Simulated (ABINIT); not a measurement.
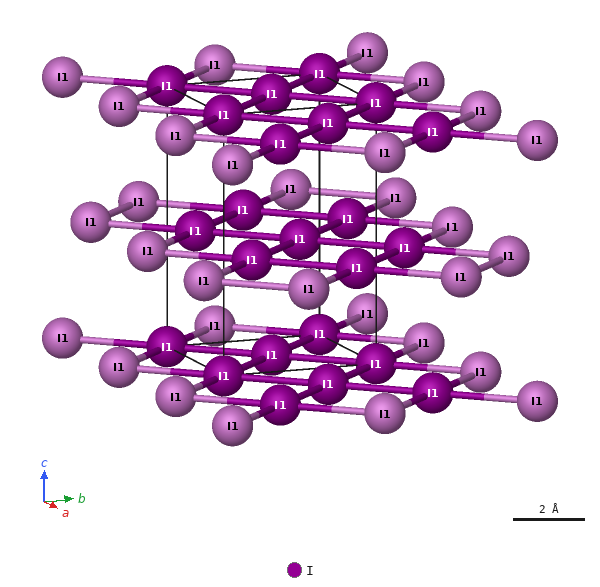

**Figure 1.** The structure as given in the input (ball-and-stick view of the cell 4 times as large as that of the calculation, set on its symmetry axes, repeated 2 × 1 × 1, seen slightly off an axis; neighbours outside the cell are drawn fainter; atoms are numbered from 1 in the order of the input). An atom can appear more than once, as a periodic image.

Positron calculation of I (part 1 of 2)

System: I (1 atom in the cell).
Method: Kohn-Sham DFT of a periodic cell, PBEsol, JTH PAW PBE v2.0, no spin polarisation (ABINIT 10.8.3).

The structure derives from a Materials Project entry.

Input:
```
# Datasets
ndtset 2

# Pseudopotentials
pp_dirpath "./"
pseudos "I.GGA_PBE-JTH.xml"

# Structure
acell 3*1.0 Angstrom
rprim
     0.0000000000     2.3108680700     3.7590024300
     2.1800875300     0.0000000000     3.7590024300
     2.1800875300     2.3108680700     0.0000000000
ntypat 1
znucl 53
natom 1
typat 1
chkprim 0
chksymtnons 0
tolsym 1.0e-6
xred
            0.0            0.0            0.0

# Plane-wave basis
ecut 408.170794 eV
pawecutdg 30.0
ecutsm 0.5

# Exchange and correlation
ixc -116133

# SCF cycle
nstep 80

# Output
iomode 3
prteig 0
prtebands 0
prtwf 0

# Dataset 1: electrons
kptopt1 1
ngkpt1 6 6 6
nshiftk1 1
shiftk1 0.0 0.0 0.0
nband1 8
occopt1 3
tsmear1 0.05 eV
tolvrs1 1.0e-10
prtden1 1

# Dataset 2: positron in the electrons' density
positron2 1
ixcpositron2 11
getden2 1
kptopt2 0
nkpt2 1
kpt2 0.0 0.0 0.0
nband2 1
occopt2 2
occ2 1.0
posocc2 1.0
toldfe2 1.0e-7
nline2 10
nnsclo2 2
optforces2 0
optstress2 0
prtden2 0
```

Launch command:
```bash
abinit run.abi > log 2>&1
```

Output:
```
.Version 10.8.3 of ABINIT
 DATASET    1 : space group Fm m m (# 69); Bravais oF (face-center ortho.)
================================================================================
 Values of the parameters that define the memory need for DATASET  1.
     intxc =       0    ionmov =       0      iscf =      17    lmnmax =       8
     lnmax =       4     mgfft =      30  mpssoang =       2    mqgrid =    3001
     natom =       1  nloc_mem =       2    nspden =       1   nspinor =       1
    nsppol =       1      nsym =       8    n1xccc =       1    ntypat =       1
    occopt =       3   xclevel =       2
       mpw =         718          nfft =       27000          nkpt =          46
 PAW method is used; the additional fine FFT grid is defined by:
   mgfftf=        45    nfftf =     91125
================================================================================
================================================================================

 DATASET    2 : space group Fm m m (# 69); Bravais oF (face-center ortho.)
================================================================================
 Values of the parameters that define the memory need for DATASET  2.
     intxc =       0    ionmov =       0      iscf =      17    lmnmax =       8
     lnmax =       4     mgfft =      30  mpssoang =       2    mqgrid =    3001
     natom =       1  nloc_mem =       2    nspden =       1   nspinor =       1
    nsppol =       1      nsym =       8    n1xccc =       1    ntypat =       1
    occopt =       2   xclevel =       2
       mpw =         353          nfft =       27000          nkpt =           1
 PAW method is used; the additional fine FFT grid is defined by:
   mgfftf=        45    nfftf =     91125
================================================================================
================================================================================

--------------------------------------------------------------------------------
------------- Echo of variables that govern the present computation ------------
--------------------------------------------------------------------------------
 -outvars: echo values of preprocessed input variables --------
            acell      1.8897261259E+00  1.8897261259E+00  1.8897261259E+00 Bohr
              amu      1.26904470E+02
          chkprim           0
      chksymtnons           0
             ecut      1.50000000E+01 Hartree
           ecutsm      5.00000000E-01 Hartree
           getden1          0
           getden2          1
              ixc     -116133
      ixcpositron1          1
      ixcpositron2         11
           jdtset        1    2
           kptopt1          1
           kptopt2          0
         kptrlatt        6    0    0      0    6    0      0    0    6
          kptrlen1     3.60211812E+01
          kptrlen2     3.00000000E+01
            natom           1
            nband1          8
            nband2          1
           ndtset           2
            ngfft          30      30      30
          ngfftdg          45      45      45
             nkpt1         46
             nkpt2          1
            nline1          4
            nline2         10
           nnsclo1          0
           nnsclo2          2
            nstep          80
             nsym           8
           ntypat           1
           occopt1          3
           occopt2          2
        optforces1          2
        optforces2          0
        optstress1          1
        optstress2          0
        pawecutdg      3.00000000E+01 Hartree
         positron1          0
         positron2          1
           prtden1          1
           prtden2          0
        prtebands           0
           prteig           0
            prtwf           0
            rprim      0.0000000000E+00  2.3108680700E+00  3.7590024300E+00
                       2.1800875300E+00  0.0000000000E+00  3.7590024300E+00
                       2.1800875300E+00  2.3108680700E+00  0.0000000000E+00
           shiftk1     0.00000000E+00  0.00000000E+00  0.00000000E+00
           shiftk2     5.00000000E-01  5.00000000E-01  5.00000000E-01
          spgroup          69
           toldfe1     0.00000000E+00 Hartree
           toldfe2     1.00000000E-07 Hartree
           tolsym      1.00000000E-06
           tolvrs1     1.00000000E-10
           tolvrs2     0.00000000E+00
           tsmear1     1.83746611E-03 Hartree
           tsmear2     1.00000000E-02 Hartree
            typat      1
           useylm           1
            znucl       53.00000

================================================================================

 chkinp: Checking input parameters for consistency, jdtset=   1.

 chkinp: Checking input parameters for consistency, jdtset=   2.

================================================================================
== DATASET  1 ==================================================================

--- !DatasetInfo
iteration_state: {dtset: 1, }
dimensions: {natom: 1, nkpt: 46, mband: 8, nsppol: 1, nspinor: 1, nspden: 1, mpw: 718, }
cutoff_energies: {ecut:  15.0, pawecutdg:  30.0, }
electrons: {nelect:   7.00000000E+00, charge:   0.00000000E+00, occopt:   3.00000000E+00, tsmear:   1.83746611E-03, }
meta: {optdriver: 0, ionmov: 0, optcell: 0, iscf: 17, paral_kgb: 0, }
...

 Real(R)+Recip(G) space primitive vectors, cartesian coordinates (Bohr,Bohr^-1):
 R(1)=  0.0000000  4.3669078  7.1034851  G(1)= -0.1213660  0.1144975  0.0703880
 R(2)=  4.1197684  0.0000000  7.1034851  G(2)=  0.1213660 -0.1144975  0.0703880
 R(3)=  4.1197684  4.3669078  0.0000000  G(3)=  0.1213660  0.1144975 -0.0703880
 Unit cell volume ucvol=  2.5559261E+02 bohr^3
 Angles (23,13,12)=  6.98624345E+01  6.76080484E+01  4.25295171E+01 degrees

 Coarse grid specifications (used for wave-functions):

 getcut: wavevector=  0.0000  0.0000  0.0000  ngfft=  30  30  30
         ecut(hartree)=     15.000   => boxcut(ratio)=   2.06390

 Fine grid specifications (used for densities):

 getcut: wavevector=  0.0000  0.0000  0.0000  ngfft=  45  45  45
         ecut(hartree)=     30.000   => boxcut(ratio)=   2.14016

--- Pseudopotential description ------------------------------------------------
- pspini: atom type   1  psp file is ./I.GGA_PBE-JTH.xml
 Pseudopotential format is: paw10
 basis_size (lnmax)=  4 (lmn_size=  8), orbitals=   0   0   1   1
 Spheres core radius: rc_sph= 2.30022271
 Shapefunction is SIN type: shapef(r)=[sin(pi*r/rshp)/(pi*r/rshp)]**2
 Radius for shape functions =  2.10879093
 Compensation charge density is not taken into account in XC energy/potential

   5.81936371E+02                                ecore*ucvol(ha*bohr**3)
--------------------------------------------------------------------------------

================================================================================

--- !BeginCycle
iteration_state: {dtset: 1, }
solver: {iscf: 17, nstep: 80, nline: 4, wfoptalg: 10, }
tolerances: {tolvrs: 1.00E-10, }
...

     iter   Etot(hartree)      deltaE(h)  residm     nres2
 ETOT  1  -11.649089269052    -1.165E+01 7.834E-02 5.404E-01
 ETOT  2  -11.671807687763    -2.272E-02 6.706E-03 8.130E-02
 ETOT  3  -11.671568432605     2.393E-04 2.863E-04 1.229E-02
 ETOT  4  -11.671530966864     3.747E-05 5.572E-04 5.438E-04
 ETOT  5  -11.671531028111    -6.125E-08 1.923E-04 8.487E-05
 ETOT  6  -11.671531188622    -1.605E-07 2.400E-04 8.623E-07
 ETOT  7  -11.671531201247    -1.262E-08 5.918E-05 9.185E-08
 ETOT  8  -11.671531202130    -8.834E-10 8.561E-05 4.476E-09
 ETOT  9  -11.671531202147    -1.681E-11 2.296E-05 1.559E-10
 ETOT 10  -11.671531202135     1.228E-11 3.913E-05 1.135E-11

 At SCF step   10       nres2   =  1.14E-11 < tolvrs=  1.00E-10 =>converged.

 Cartesian components of stress tensor (hartree/bohr^3)
  sigma(1 1)=  4.84708296E-06  sigma(3 2)=  0.00000000E+00
  sigma(2 2)= -7.59560286E-06  sigma(3 1)=  0.00000000E+00
  sigma(3 3)= -6.30031818E-07  sigma(2 1)=  0.00000000E+00

--- !ResultsGS
iteration_state: {dtset: 1, }
comment   : Summary of ground state results
lattice_vectors:
- [  0.0000000,   4.3669078,   7.1034851, ]
- [  4.1197684,   0.0000000,   7.1034851, ]
- [  4.1197684,   4.3669078,   0.0000000, ]
lattice_lengths: [   8.33843,    8.21170,    6.00353, ]
lattice_angles: [ 69.862,  67.608,  42.530, ] # degrees, (23, 13, 12)
lattice_volume:   2.5559261E+02
convergence: {deltae:  1.228E-11, res2:  1.135E-11, residm:  3.913E-05, diffor: null, }
etotal    :  -1.16715312E+01
entropy   :   0.00000000E+00
fermie    :  -1.70621995E-01
cartesian_stress_tensor: # hartree/bohr^3
- [  4.84708296E-06,   0.00000000E+00,   0.00000000E+00, ]
- [  0.00000000E+00,  -7.59560286E-06,   0.00000000E+00, ]
- [  0.00000000E+00,   0.00000000E+00,  -6.30031818E-07, ]
pressure_GPa:   3.3133E-02
xred      :
- [  0.0000E+00,   0.0000E+00,   0.0000E+00,  I]
cartesian_forces: # hartree/bohr
- [ -0.00000000E+00,  -0.00000000E+00,  -0.00000000E+00, ]
force_length_stats: {min:   0.00000000E+00, max:   0.00000000E+00, mean:   0.00000000E+00, }
...

 Integrated electronic density in atomic spheres:
 ------------------------------------------------
 Atom  Sphere_radius  Integrated_density
    1        2.30022          3.90053894

================================================================================

 ----iterations are completed or convergence reached----
```
